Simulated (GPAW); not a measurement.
# RbBr with and without local fields

RbBr (space group Fm3̄m, No. 225), with a = 6.854 Å. The run used RPBE in GPAW, with local fields in the random-phase approximation (RPA), on a mesh of 12 × 12 × 12 k-points, with Lorentzian lines of 0.20 eV full width, widened afterwards by a Gaussian of 0.32 eV to dampen the ripples of the k-mesh.

An outer field makes the electrons answer unevenly within the cell, and that unevenness acts back on them. Leaving it out gives the dashed curve.

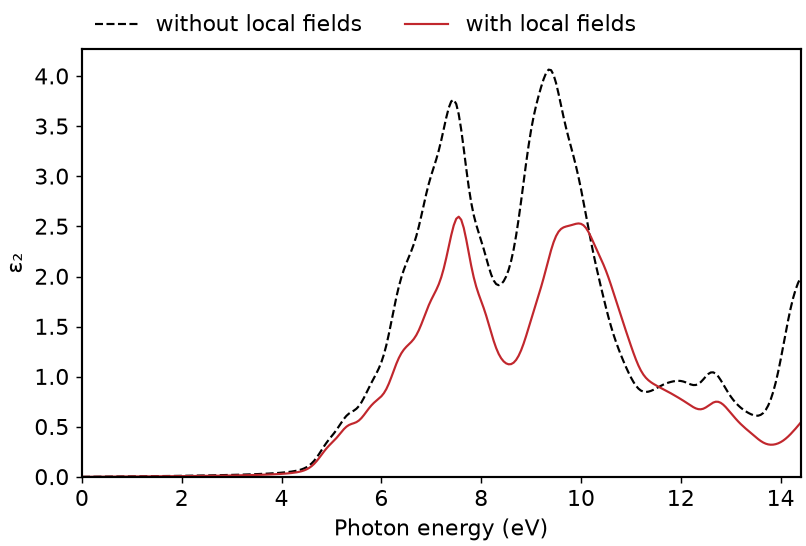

Local fields take the electrons' dielectric constant ε∞ from 2.72 to 2.27, a change of −16.5 %. Over the range shown they shrink the area under ε₂ by 30 %.

Weak waves in the curves can still stem from the k-mesh. No excitons are included, and in a crystal with so wide a gap they dominate the measured onset. Since RPBE tends to underestimate gaps, a measured spectrum probably starts at higher energy, and what the run absorbs below the true gap is an error of the functional.

Values given without a source come from calculations.

Wall times in the study that this comes from, which may hold more runs than are used here (GPAW, RPBE, RbBr, 2 atoms, cutoff 500 eV), all on 1 thread of Arm Neoverse V2, shared host:

| run | k-mesh | local-field cutoff | wall time |
| --- | --- | --- | --- |
| SCF | 6×6×6 | – | 4.9 s |
| states at fixed density | 12×12×12 | – | 2 min |
| dielectric function | 12×12×12 | 50 eV | 14 s |

Each time is that of one step. Some steps read the files of earlier runs, which need not all be listed here.
